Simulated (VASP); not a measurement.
# The crystal structure of Ta₂CoO₆

Ta₂CoO₆ (space group P4₂/mnm, No. 136), with a = 4.700 Å and c = 9.013 Å. Cell and atoms were relaxed with LDA+U in VASP.

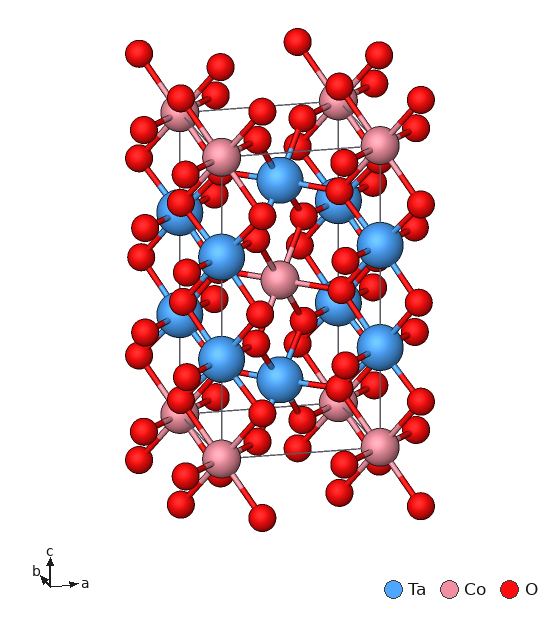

Thin lines mark the conventional cell. Atoms beyond the cell are drawn where they complete the neighbours of those inside.

Around each Ta lie six O, at the corners of an octahedron, 1.96–1.99 Å away. Around each Co lie six O, at the corners of an octahedron, 2.04–2.06 Å away. The TaO₆ octahedra share edges and corners with one another. No two CoO₆ octahedra have an atom in common. Each O is bound to one Co and two Ta. The bonds link all atoms into one three-dimensional net.

With 2 formula units in a cell of 199.1 Å³ the density is 8.62 g/cm³. The relaxed cell's volume is 3.2 % smaller than the measured one.

Cost of the run (VASP, cell relaxation, LDA+U, spin-polarised, Ta2CoO6, 18 atoms, k-mesh 5×5×3, cutoff 520 eV): 11 min of wall time on 8 MPI ranks of Intel Xeon Platinum 8259CL at 2.50GHz (Skylake/Cascade Lake), shared host.
